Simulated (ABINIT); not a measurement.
# LiTaO3 (R3c): G0W0 with ABINIT, start to end, part 2 of 3

How does a plane-wave GW calculation on LiTaO3 (R3c) run from the first input to the gap?

ABINIT 10.8.3; LDA and many-body steps on it, plane waves. Known limits of the many-body steps: not at the basis limit; no spin-orbit coupling; coarse k mesh.

So far. Step 2 (Ground state): The gap is indirect, with the least direct gap 0.02 eV higher.

## Step 3: Bands along the symmetry lines

Level of this step: DFT, LDA, plane waves, norm-conserving pseudopotentials (ABINIT).

The cheap functional maps the bands first; the places of the edges decide which points the dearer methods must see.

The input, run.abi:

```
acell 3*1.0 Angstrom
rprim 
  2.576999999999 1.487831643701 4.594333333300
  -2.576999999999 1.487831643701 4.594333333300
  -0.000000000000 -2.975663287402 4.594333333300
ntypat 3
znucl 3 73 8
natom 10
typat 1 1 2 2 3 3 3 3 3 3
xred 
  0.280800000000 0.280800000000 0.280800000000
  0.780800000000 0.780800000000 0.780800000000
  0.000900000000 0.000900000000 0.000900000000
  0.500900000000 0.500900000000 0.500900000000
  0.119270000000 0.363700000000 0.726430000000
  0.726430000000 0.119270000000 0.363700000000
  0.363700000000 0.726430000000 0.119270000000
  0.226430000000 0.863700000000 0.619270000000
  0.863700000000 0.619270000000 0.226430000000
  0.619270000000 0.226430000000 0.863700000000
pp_dirpath "pseudos"
pseudos "Li.upf, Ta.upf, O.upf"
ecut 36
iscf -2
irdden 1
kptopt 0
nkpt 31
kpt 
  0.00000000 0.00000000 0.00000000
  -0.12500000 -0.12500000 -0.12500000
  -0.25000000 -0.25000000 -0.25000000
  -0.37500000 -0.37500000 -0.37500000
  -0.50000000 -0.50000000 -0.50000000
  -0.50000000 -0.43414546 -0.56585454
  -0.50000000 -0.36829091 -0.63170909
  -0.50000000 -0.30243636 -0.69756363
  -0.50000000 -0.23658182 -0.76341818
  -0.23658182 0.23658182 -0.50000000
  -0.17743636 0.17743636 -0.50000000
  -0.11829091 0.11829091 -0.50000000
  -0.05914546 0.05914546 -0.50000000
  0.00000000 0.00000000 -0.50000000
  0.00000000 0.00000000 -0.37500000
  0.00000000 0.00000000 -0.25000000
  0.00000000 0.00000000 -0.12500000
  0.00000000 0.00000000 0.00000000
  0.00000000 0.09207273 -0.09207273
  0.00000000 0.18414546 -0.18414546
  0.00000000 0.27621818 -0.27621818
  -0.00000000 0.36829091 -0.36829091
  -0.36829091 0.00000000 -0.63170909
  -0.40121818 0.00000000 -0.59878182
  -0.43414546 0.00000000 -0.56585454
  -0.46707273 0.00000000 -0.53292727
  -0.50000000 0.00000000 -0.50000000
  -0.37500000 0.00000000 -0.37500000
  -0.25000000 0.00000000 -0.25000000
  -0.12500000 0.00000000 -0.12500000
  0.00000000 0.00000000 0.00000000
istwfk *1
nband 41
nbdbuf 2
tolwfr 1e-08
nstep 40
prtwf 0
prtvol 0
indata_prefix "in"
outdata_prefix "out"
tmpdata_prefix "tmp"
```

Run with:

```bash
OMP_NUM_THREADS=1 mpirun -n 4 abinit run.abi > log
```

Numbers of over 12 decimals in the logs are rounded to 6 here.

The log of the run:

```text
.Version 10.8.3 of ABINIT. v10.8.2 released Aug 2026.

 Symmetries : space group R3 c (#161); Bravais hR (rhombohedral)
[... echo of the input left out ...]
== DATASET  1 ==================================================================
-   mpi_nproc: 4, omp_nthreads: 1 (-1 if OMP is not activated)

--- !DatasetInfo
iteration_state: {dtset: 1, }
dimensions: {natom: 10, nkpt: 31, mband: 41, nsppol: 1, nspinor: 1, nspden: 1, mpw: 7380, }
cutoff_energies: {ecut:  36.0, pawecutdg:  -1.0, }
electrons: {nelect:   6.80000000E+01, charge:   0.00000000E+00, occopt:   1.00000000E+00, tsmear:   1.00000000E-02, }

 Real(R)+Recip(G) space primitive vectors, cartesian coordinates (Bohr,Bohr^-1):
 R(1)=  4.8698242  2.8115943  8.6820317  G(1)=  0.1026731  0.0592783  0.0383935
 R(2)= -4.8698242  2.8115943  8.6820317  G(2)= -0.1026731  0.0592783  0.0383935
 R(3)=  0.0000000 -5.6231887  8.6820317  G(3)=  0.0000000 -0.1185567  0.0383935
 Unit cell volume ucvol=  7.1324472E+02 bohr^3
 Angles (23,13,12)=  5.61709503E+01  5.61709503E+01  5.61709503E+01 degrees

 getcut: wavevector=  0.0000  0.0000  0.0000  ngfft=  60  60  60
         ecut(hartree)=     36.000   => boxcut(ratio)=   2.14780

--- Pseudopotential description ------------------------------------------------
- Li Generated using ONCVPSP code by D. R. Hamann
-  3.00000   3.00000  180309                  znucl, zion, pspdat
12 -1012 1 -1 1944                            pspcod,pspxc,lmax,lloc,mmax
     nproj     2     2     0     0
  pspatm : epsatm=    2.61415252
         --- l  ekb(1:nproj) -->
             0   -4.854561   -1.448487
             1   -2.179236   -0.444438
 pspatm: atomic psp has been read  and splines computed

- Ta Generated using ONCVPSP code by D. R. Hamann
- 73.00000  13.00000  180309                  znucl, zion, pspdat
12 -1012 3 -1 1432                            pspcod,pspxc,lmax,lloc,mmax
     nproj     2     2     2     2
  pspatm : epsatm=   21.65286212
         --- l  ekb(1:nproj) -->
             0   11.831622    1.485322
[...]
pspatm: atomic psp has been read  and splines computed

- O Generated using ONCVPSP code by D. R. Hamann
-  8.00000   6.00000  201201                  znucl, zion, pspdat
12 -1012 2 -1 926                             pspcod,pspxc,lmax,lloc,mmax
     nproj     2     2     1     0
  pspatm : epsatm=    6.27558587
         --- l  ekb(1:nproj) -->
[...]
2   -1.033686
 pspatm: atomic psp has been read  and splines computed

--------------------------------------------------------------------------------

================================================================================
 prteigrs : about to open file out_EIG
 Non-SCF case, kpt    1 (  0.00000  0.00000  0.00000), residuals and eigenvalues=
  3.07E-09  8.40E-09  7.94E-09  5.97E-09  1.60E-09  2.22E-09  2.82E-09  5.10E-09
[...]
2.9603E-01  3.5973E-01  3.5973E-01  3.7960E-01  3.9557E-01

--- !ResultsGS
iteration_state: {dtset: 1, }
comment   : Summary of ground state results
lattice_vectors:
- [  4.8698242,   2.8115943,   8.6820317, ]
- [ -4.8698242,   2.8115943,   8.6820317, ]
- [ -0.0000000,  -5.6231887,   8.6820317, ]
lattice_lengths: [  10.34398,   10.34398,   10.34398, ]
lattice_angles: [ 56.171,  56.171,  56.171, ] # degrees, (23, 13, 12)
lattice_volume:   7.1324472E+02
convergence: {deltae:  0.000E+00, res2:  0.000E+00, residm:  9.972E-09, diffor:  0.000E+00, }
etotal    :  -2.44164345E+02
entropy   :   0.00000000E+00
fermie    :   1.43679842E-01
cartesian_stress_tensor: null
pressure_GPa: null
xred      :
- [  2.8080E-01,   2.8080E-01,   2.8080E-01, Li]
- [  7.8080E-01,   7.8080E-01,   7.8080E-01, Li]
- [  9.0000E-04,   9.0000E-04,   9.0000E-04, Ta]
- [  5.0090E-01,   5.0090E-01,   5.0090E-01, Ta]
- [  1.1927E-01,   3.6370E-01,   7.2643E-01,  O]
- [  7.2643E-01,   1.1927E-01,   3.6370E-01,  O]
- [  3.6370E-01,   7.2643E-01,   1.1927E-01,  O]
- [  2.2643E-01,   8.6370E-01,   6.1927E-01,  O]
- [  8.6370E-01,   6.1927E-01,   2.2643E-01,  O]
- [  6.1927E-01,   2.2643E-01,   8.6370E-01,  O]
cartesian_forces: null
force_length_stats: {min: null, max: null, mean: null, }

 Integrated electronic density in atomic spheres:
 ------------------------------------------------
 Atom  Sphere_radius  Integrated_density
[...]
================================================================================

 ----iterations are completed or convergence reached----

 Mean square residual over all n,k,spin=   51.342E-10; max=  99.723E-10
 reduced coordinates (array xred) for   10 atoms
[...]
0.863700000000      0.619270000000      0.226430000000
       0.619270000000      0.226430000000      0.863700000000

 cartesian coordinates (angstrom) at end:
    1     -0.000000    -0.000000     3.870266
    2      0.000000     0.000000    10.761766
    3     -0.000000    -0.000000     0.012405
[...]
9      0.629896     1.532630     7.853553
   10      1.012349    -1.311821     7.853553
 length scales=  1.889726125908  1.889726125908  1.889726125908 bohr
              =  1.000000000000  1.000000000000  1.000000000000 angstroms
 prteigrs : about to open file out_EIG
 Eigenvalues (hartree) for nkpt=  31  k points:
 kpt#   1, nband= 41, wtk=  1.00000, kpt=  0.0000  0.0000  0.0000 (reduced coord)
[...]
kpt#   2, nband= 41, wtk=  1.00000, kpt= -0.1250 -0.1250 -0.1250 (reduced coord)
[...]
kpt#   3, nband= 41, wtk=  1.00000, kpt= -0.2500 -0.2500 -0.2500 (reduced coord)
[...]
kpt#  30, nband= 41, wtk=  1.00000, kpt= -0.1250  0.0000 -0.1250 (reduced coord)
[...]
0.40534
 kpt#  31, nband= 41, wtk=  1.00000, kpt=  0.0000  0.0000  0.0000 (reduced coord)
[...]
0.06415    0.09527    0.11513    0.11868    0.11868    0.12572    0.12572    0.12960
   0.14291    0.14291    0.28318    0.28318    0.29603    0.35973    0.35973    0.37960
   0.39557

== END DATASET(S) ==============================================================
================================================================================

 -outvars: echo values of variables after computation  --------
            nband          41
             nkpt          31
          spgroup         161
 [... the other variables as echoed above ...]

 Calculation completed.
```

The job ended after 80 s (4 MPI ranks of Arm Neoverse V1, shared host; peak memory 0.47 GiB; 5.3 min of CPU time).

This step gave:

```
gap                        : 3.798 eV
k of the valence top       : -0.125, -0.125, -0.125
k of the conduction bottom : 0, 0, 0
least direct gap           : 3.817 eV
```

The gap is 3.798 eV, +0.002 eV from the run before at this level.

The electronic bands at the labelled points (eV, zero at the top of the highest filled band):

```
     point  band 31  band 32  band 33  band 34  band 35  band 36  band 37  band 38
         Γ    -0.49    -0.38    -0.02    -0.02     3.80     3.80     4.15     5.88
         T    -0.30    -0.30    -0.30    -0.30     5.17     5.17     5.47     5.47
        H2    -0.70    -0.70    -0.31    -0.31     4.37     4.37     5.22     5.22
jump to H0    -0.70    -0.70    -0.31    -0.31     4.37     4.37     5.22     5.22
         L    -0.35    -0.35    -0.24    -0.24     4.60     4.60     5.27     5.27
         Γ    -0.49    -0.38    -0.02    -0.02     3.80     3.80     4.15     5.88
        S0    -0.84    -0.52    -0.44    -0.15     4.00     4.53     5.20     5.26
jump to S2    -0.84    -0.52    -0.44    -0.15     4.00     4.53     5.20     5.26
         F    -0.89    -0.58    -0.45    -0.26     3.86     4.51     5.12     5.19
         Γ    -0.49    -0.38    -0.02    -0.02     3.80     3.80     4.15     5.88
```

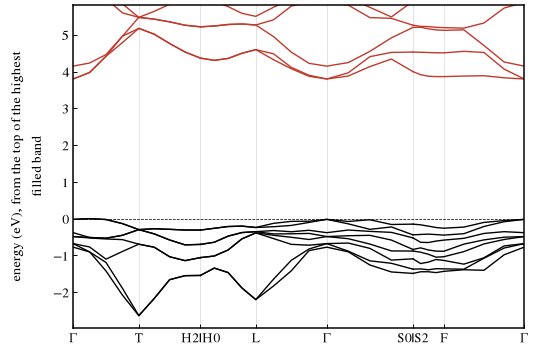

Electronic bands along the path; lines of filled and empty bands in two colours.

## Step 4: Empty states on the mesh, 2×2×2 mesh, 114 bands

The sums over transitions need many empty states on a uniform mesh; this step solves for them.

The input, run.abi:

```
acell 3*1.0 Angstrom
rprim 
  2.576999999999 1.487831643701 4.594333333300
  -2.576999999999 1.487831643701 4.594333333300
  -0.000000000000 -2.975663287402 4.594333333300
ntypat 3
znucl 3 73 8
natom 10
typat 1 1 2 2 3 3 3 3 3 3
xred 
  0.280800000000 0.280800000000 0.280800000000
  0.780800000000 0.780800000000 0.780800000000
  0.000900000000 0.000900000000 0.000900000000
  0.500900000000 0.500900000000 0.500900000000
  0.119270000000 0.363700000000 0.726430000000
  0.726430000000 0.119270000000 0.363700000000
  0.363700000000 0.726430000000 0.119270000000
  0.226430000000 0.863700000000 0.619270000000
  0.863700000000 0.619270000000 0.226430000000
  0.619270000000 0.226430000000 0.863700000000
pp_dirpath "pseudos"
pseudos "Li.upf, Ta.upf, O.upf"
ecut 36
ngkpt 2 2 2
nshiftk 1
shiftk 0 0 0
kptopt 1
chksymbreak 0
iscf -2
irdden 1
istwfk *1
nband 114
nbdbuf 10
tolwfr 1e-09
nstep 60
prtvol 0
indata_prefix "in"
outdata_prefix "out"
tmpdata_prefix "tmp"
```

The log of the run:

```text
.Version 10.8.3 of ABINIT. v10.8.2 released Aug 2026.

 Symmetries : space group R3 c (#161); Bravais hR (rhombohedral)
[... echo of the input left out ...]
== DATASET  1 ==================================================================
-   mpi_nproc: 4, omp_nthreads: 1 (-1 if OMP is not activated)

--- !DatasetInfo
iteration_state: {dtset: 1, }
dimensions: {natom: 10, nkpt: 4, mband: 114, nsppol: 1, nspinor: 1, nspden: 1, mpw: 7372, }
cutoff_energies: {ecut:  36.0, pawecutdg:  -1.0, }
electrons: {nelect:   6.80000000E+01, charge:   0.00000000E+00, occopt:   1.00000000E+00, tsmear:   1.00000000E-02, }

 Real(R)+Recip(G) space primitive vectors, cartesian coordinates (Bohr,Bohr^-1):
 R(1)=  4.8698242  2.8115943  8.6820317  G(1)=  0.1026731  0.0592783  0.0383935
 R(2)= -4.8698242  2.8115943  8.6820317  G(2)= -0.1026731  0.0592783  0.0383935
 R(3)=  0.0000000 -5.6231887  8.6820317  G(3)=  0.0000000 -0.1185567  0.0383935
 Unit cell volume ucvol=  7.1324472E+02 bohr^3
 Angles (23,13,12)=  5.61709503E+01  5.61709503E+01  5.61709503E+01 degrees

 getcut: wavevector=  0.0000  0.0000  0.0000  ngfft=  60  60  60
         ecut(hartree)=     36.000   => boxcut(ratio)=   2.14780

--- Pseudopotential description ------------------------------------------------
- Li Generated using ONCVPSP code by D. R. Hamann
-  3.00000   3.00000  180309                  znucl, zion, pspdat
12 -1012 1 -1 1944                            pspcod,pspxc,lmax,lloc,mmax
     nproj     2     2     0     0
  pspatm : epsatm=    2.61415252
         --- l  ekb(1:nproj) -->
             0   -4.854561   -1.448487
             1   -2.179236   -0.444438
 pspatm: atomic psp has been read  and splines computed

- Ta Generated using ONCVPSP code by D. R. Hamann
- 73.00000  13.00000  180309                  znucl, zion, pspdat
12 -1012 3 -1 1432                            pspcod,pspxc,lmax,lloc,mmax
     nproj     2     2     2     2
  pspatm : epsatm=   21.65286212
         --- l  ekb(1:nproj) -->
             0   11.831622    1.485322
[...]
pspatm: atomic psp has been read  and splines computed

- O Generated using ONCVPSP code by D. R. Hamann
-  8.00000   6.00000  201201                  znucl, zion, pspdat
12 -1012 2 -1 926                             pspcod,pspxc,lmax,lloc,mmax
     nproj     2     2     1     0
  pspatm : epsatm=    6.27558587
         --- l  ekb(1:nproj) -->
[...]
2   -1.033686
 pspatm: atomic psp has been read  and splines computed

--------------------------------------------------------------------------------

================================================================================
 prteigrs : about to open file out_EIG
 Non-SCF case, kpt    1 (  0.00000  0.00000  0.00000), residuals and eigenvalues=
  7.39E-10  6.16E-10  3.39E-10  2.28E-10  1.22E-10  7.12E-10  6.23E-10  4.75E-10
[...]
6.76E-09  3.55E-05
 -2.3129E+00 -2.3128E+00 -1.3799E+00 -1.3798E+00 -1.0880E+00 -1.0880E+00
 -1.0867E+00 -1.0839E+00 -1.0839E+00 -1.0818E+00 -4.8353E-01 -4.4889E-01
 -4.4889E-01 -4.1204E-01 -4.0625E-01 -4.0625E-01 -3.2400E-02 -2.8949E-02
[...]
1.6026E+00  1.6026E+00  1.6036E+00  1.6075E+00  1.6282E+00  1.6282E+00
  1.6427E+00  1.6427E+00  1.6526E+00  1.6526E+00  1.6526E+00  1.7125E+00
 prteigrs : prtvol=0 or 1, do not print more k-points.

--- !ResultsGS
iteration_state: {dtset: 1, }
comment   : Summary of ground state results
lattice_vectors:
- [  4.8698242,   2.8115943,   8.6820317, ]
- [ -4.8698242,   2.8115943,   8.6820317, ]
- [ -0.0000000,  -5.6231887,   8.6820317, ]
lattice_lengths: [  10.34398,   10.34398,   10.34398, ]
lattice_angles: [ 56.171,  56.171,  56.171, ] # degrees, (23, 13, 12)
lattice_volume:   7.1324472E+02
convergence: {deltae:  0.000E+00, res2:  0.000E+00, residm:  9.919E-10, diffor:  0.000E+00, }
etotal    :  -2.44164345E+02
entropy   :   0.00000000E+00
fermie    :   1.43679842E-01
cartesian_stress_tensor: null
pressure_GPa: null
xred      :
- [  2.8080E-01,   2.8080E-01,   2.8080E-01, Li]
- [  7.8080E-01,   7.8080E-01,   7.8080E-01, Li]
- [  9.0000E-04,   9.0000E-04,   9.0000E-04, Ta]
- [  5.0090E-01,   5.0090E-01,   5.0090E-01, Ta]
- [  1.1927E-01,   3.6370E-01,   7.2643E-01,  O]
- [  7.2643E-01,   1.1927E-01,   3.6370E-01,  O]
- [  3.6370E-01,   7.2643E-01,   1.1927E-01,  O]
- [  2.2643E-01,   8.6370E-01,   6.1927E-01,  O]
- [  8.6370E-01,   6.1927E-01,   2.2643E-01,  O]
- [  6.1927E-01,   2.2643E-01,   8.6370E-01,  O]
cartesian_forces: null
force_length_stats: {min: null, max: null, mean: null, }

 Integrated electronic density in atomic spheres:
 ------------------------------------------------
 Atom  Sphere_radius  Integrated_density
[...]
================================================================================

 ----iterations are completed or convergence reached----

 Mean square residual over all n,k,spin=   44.257E-11; max=  99.191E-11
 reduced coordinates (array xred) for   10 atoms
[...]
0.863700000000      0.619270000000      0.226430000000
       0.619270000000      0.226430000000      0.863700000000

 cartesian coordinates (angstrom) at end:
    1     -0.000000    -0.000000     3.870266
    2      0.000000     0.000000    10.761766
    3     -0.000000    -0.000000     0.012405
[...]
9      0.629896     1.532630     7.853553
   10      1.012349    -1.311821     7.853553
 length scales=  1.889726125908  1.889726125908  1.889726125908 bohr
              =  1.000000000000  1.000000000000  1.000000000000 angstroms
 prteigrs : about to open file out_EIG
 Eigenvalues (hartree) for nkpt=   4  k points:
 kpt#   1, nband=114, wtk=  0.12500, kpt=  0.0000  0.0000  0.0000 (reduced coord)
[...]
1.46769    1.51687    1.51687    1.55231    1.57299    1.57299    1.60258    1.60258
   1.60360    1.60750    1.62817    1.62817    1.64267    1.64267    1.65259    1.65259
   1.65262    1.71253
 prteigrs : prtvol=0 or 1, do not print more k-points.

== END DATASET(S) ==============================================================
================================================================================

 -outvars: echo values of variables after computation  --------
            nband         114
             nkpt           4
          spgroup         161
 [... the other variables as echoed above ...]

 Calculation completed.
```

Wall time 38 s (4 MPI ranks); peak memory 0.41 GiB; 2.5 min of CPU time.

Numbers from this step:

- gap: 3.817 eV
- k of the valence top: 0, 0, 0
- k of the conduction bottom: 0, 0, 0
- least direct gap: 3.817 eV
- k points computed: 4
- lowest point of the top converged band, above the valence top: 38.36 eV

On this mesh the gap is 3.817 eV.

## Step 5: Screening, 2×2×2 mesh, 104 bands, screening to 106.1 eV

The RPA dielectric matrix is built and inverted for each q.

This step: RPA screening on LDA, plane waves, norm-conserving pseudopotentials.

run.abi, as its differences from that of step 4:

```diff
@@ -28,10 +28,11 @@
 chksymbreak 0
-iscf -2
-irdden 1
 istwfk *1
-nband 114
-nbdbuf 10
-tolwfr 1e-09
-nstep 60
-prtvol 0
+occopt 1
+irdwfk 1
+optdriver 3
+nband 104
+ecuteps 3.9
+inclvkb 2
+awtr 1
+symchi 1
 indata_prefix "in"
```

The log of the run:

```text
.Version 10.8.3 of ABINIT. v10.8.2 released Aug 2026.

 Symmetries : space group R3 c (#161); Bravais hR (rhombohedral)
[... echo of the input left out ...]
== DATASET  1 ==================================================================
-   mpi_nproc: 4, omp_nthreads: 1 (-1 if OMP is not activated)

--- !DatasetInfo
iteration_state: {dtset: 1, }
dimensions: {natom: 10, nkpt: 4, mband: 104, nsppol: 1, nspinor: 1, nspden: 1, mpw: 7372, }
cutoff_energies: {ecut:  36.0, pawecutdg:  -1.0, }
electrons: {nelect:   6.80000000E+01, charge:   0.00000000E+00, occopt:   1.00000000E+00, tsmear:   1.00000000E-02, }

 SCREENING: Calculation of the susceptibility and dielectric matrices

 Based on a program developped by R.W. Godby, V. Olevano, G. Onida, and L. Reining.
 Incorporated in ABINIT by V. Olevano, G.-M. Rignanese, and M. Torrent.
.Using double precision arithmetic ; gwpc =  8

[... cell and pseudopotentials left out ...]
--------------------------------------------------------------------------------

 ==== K-mesh for the wavefunctions ====
 Number of points in the irreducible wedge :     4
[... list of points left out ...]
 Together with  6 symmetry operations and time-reversal symmetry
 yields     8 points in the full Brillouin Zone.

 ==== Q-mesh for the screening function ====
 Number of points in the irreducible wedge :     4
[... list of points left out ...]
 Together with  6 symmetry operations and time-reversal symmetry
 yields     8 points in the full Brillouin Zone.

 setmesh: FFT mesh size selected  =    40x   40x   40
          total number of points  =        64000

 vcoul_init : cutoff-mode = AUXILIARY_FUNCTION
 q-points for optical limit:   1
     1)      0.000010    0.000020    0.000030

- screening: taking advantage of time-reversal symmetry
- Maximum band index for partially occupied states nbvw = 34
- Remaining bands to be divided among processors   nbcw = 70
- Number of bands treated by each node ~17

 Number of electrons calculated from density =   68.0000; Expected =   68.0000
 average of density, n =  0.095339
 r_s =    1.3579
 omega_plasma =   29.7845 [eV]

 calculating chi0 at frequencies [eV] :
  1    0.000000E+00    0.000000E+00
  2    0.000000E+00    2.978453E+01

--------------------------------------------------------------------------------
  q-point number  1        q = ( 0.000000, 0.000000, 0.000000) [r.l.u.]
--------------------------------------------------------------------------------
[... chi0 elements left out ...]
 For q-point:  0.000010 0.000020 0.000030
  dielectric constant =   5.2606
  dielectric constant without local fields =   5.6746

  Average fulfillment of the sum rule on Im[epsilon] for q-point    1 :     45.99  [%]
[... wings left out ...]
  q-point number  2        q = ( 0.500000, 0.000000, 0.000000) [r.l.u.]
--------------------------------------------------------------------------------
[... chi0 elements left out ...]
  Average fulfillment of the sum rule on Im[epsilon] for q-point    2 :     54.49  [%]

 [... 2 further q-points ...]
```

It took 41 s on 4 MPI ranks; peak memory 1.7 GiB; 2.8 min of CPU time.

This step gave:

| Item | Value |
| --- | --- |
| ε∞ with local fields, on this mesh, along the program's q direction | 5.261 |
| the same without local fields | 5.675 |
| plasma frequency | 29.78 eV |
| plane waves in the screening matrix | 277 |

Local fields lower ε∞ by 7 %. On a Γ-centred mesh this coarse the value itself is usually too large, while a short band sum pulls it down.

(Continued in part 3 of 3.)

[Paths, hosts, dates, memory and timing lines, banners, echoed tables and standing remarks are left out of the program output.]

[Logs are printed without paths, hosts, clocks, repeated set-up lines and the standing remarks that a program may print on its own settings, such as how far it seeks lower states.]

[Runs of the session that timed out or met a known fault of the program may be left out.]

[Hosts, paths, dates, database ids (printed as entryN), source tags and the programs' standing remarks are cut or masked in the printed files.]

[G0W0 gaps are taken among the corrected bands and points alone; a level outside them can change the order at an edge.]

[Where the unnamed code stands beside ABINIT at settings called matched, ABINIT's density can come from a denser mesh and the files from another edition; pairs whose starting gaps differed by over 0.03 eV were left out, so agreement reads better than it is.]
